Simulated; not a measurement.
CH₄Cl₃GeN: single-point calculation

CH₄Cl₃GeN, multiplicity 3, SMILES C[NH][Ge]([Cl])([Cl])[Cl], computed with UKS PBEsol-d3bj/ANO-RCC-VTZP.

The geometry comes from this level: PBE0-D4/def2-TZVP.

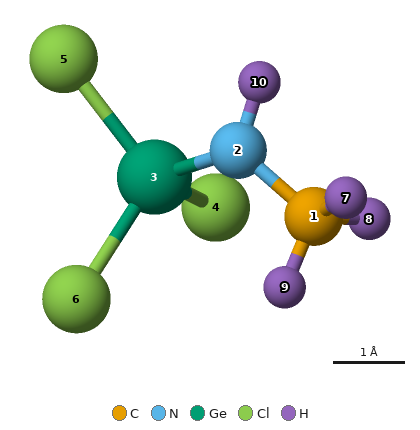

Figure 1. The input geometry (ball-and-stick view, seen at a tilt; atoms are numbered from 1 in the order of the input). Sticks mark near contacts.

## Input
```yaml
crystal:
  periodic: [false, false, false]
  atoms:
    - {symbol: C, position_ang: [0.428613, -1.220501, 0.719460]}
    - {symbol: N, position_ang: [0.779373, -0.019454, -0.021788]}
    - {symbol: Ge, position_ang: [-0.508893, 1.124097, -0.541082]}
    - {symbol: Cl, position_ang: [-2.080779, 0.236410, -1.695389]}
    - {symbol: Cl, position_ang: [0.399266, 2.643981, -1.713834]}
    - {symbol: Cl, position_ang: [-1.433349, 1.957239, 1.182466]}
    - {symbol: H, position_ang: [1.330926, -1.648543, 1.161614]}
    - {symbol: H, position_ang: [-0.062003, -1.990221, 0.112618]}
    - {symbol: H, position_ang: [-0.240427, -0.958099, 1.541435]}
    - {symbol: H, position_ang: [1.470173, -0.176109, -0.742700]}
basis:
  gaussian: {orbitals: ANO-RCC-VTZP, final_grid: {core_spheres: 5, valence_spheres: 4, degree: 11}}
magnetization: {spin_polarized: true, initial_magnetization: 2}
hamiltonian: {xc: {name: PBEsol}, dispersion: d3bj}
```

Machine: 4 threads of Intel Xeon @ 2.50GHz, 180 GiB of memory available, shared host.

Command:
```bash
dft run in.yaml --threads 4 --pin off --events-out ev --progress --plain --max-ram 11315MiB
```

## The program's output
```
Functional definition: PBEsol
  name "PBEsol"
  cite "Perdew et al., Phys. Rev. Lett. 100, 136406 (2008) doi:10.1103/PhysRevLett.100.136406"
  cite "Perdew, Burke & Ernzerhof, Phys. Rev. Lett. 77, 3865 (1996) doi:10.1103/PhysRevLett.77.3865"
  parent pbesol
  exchange = pbesol_x
  correlation = pbesol_c
2110 factors; their error is unknown
mean field evaluation 1: about -97241.3518 eV, gradient 5.8e1 eV
mean field evaluation 2: about -97135.3580 eV, gradient 1.4e2 eV
mean field evaluation 4: about -97249.0607 eV, gradient 3.7e1 eV
mean field evaluation 8: about -97256.0918 eV, gradient 3.5e0 eV
mean field evaluation 16: about -97256.1753 eV, gradient 4.1e-1 eV
mean field evaluation 32: about -97256.1452 eV, gradient 2.4e-3 eV
mean field evaluation 64: about -97250.8589 eV, gradient 1.9e1 eV
mean field evaluation 96: about -97253.0212 eV, gradient 4.3e0 eV
mean field evaluation 128: about -97256.1246 eV, gradient 1.6e-1 eV
mean field -97256.14520521 eV, -3574.0974137086 hartree, gradient 8.9e-6 eV, S^2 2.002963; 10 other end points of the search recorded, 0 dependent functions left out
reference -97256.14527395 eV, -3574.0974162347 hartree; 51, 49 occupied and 210, 212 virtual orbitals, 2110 factors
Total energy: -97256.29836452 eV, -3574.1030422094 hartree
Relativity: scalar
```

## Key numbers

| quantity | value |
| --- | --- |
| outcome | converged |
| total energy | −97256.2984 eV |
| mean-field energy | −97256.1453 eV |
| dispersion energy | −0.1531 eV |
| ⟨S²⟩ | 2.003 |
| SCF solution under orbital rotations | stable |
| wall time | 2.3 min (CPU time 5.7 min) |
| peak memory | 1.7 GiB |
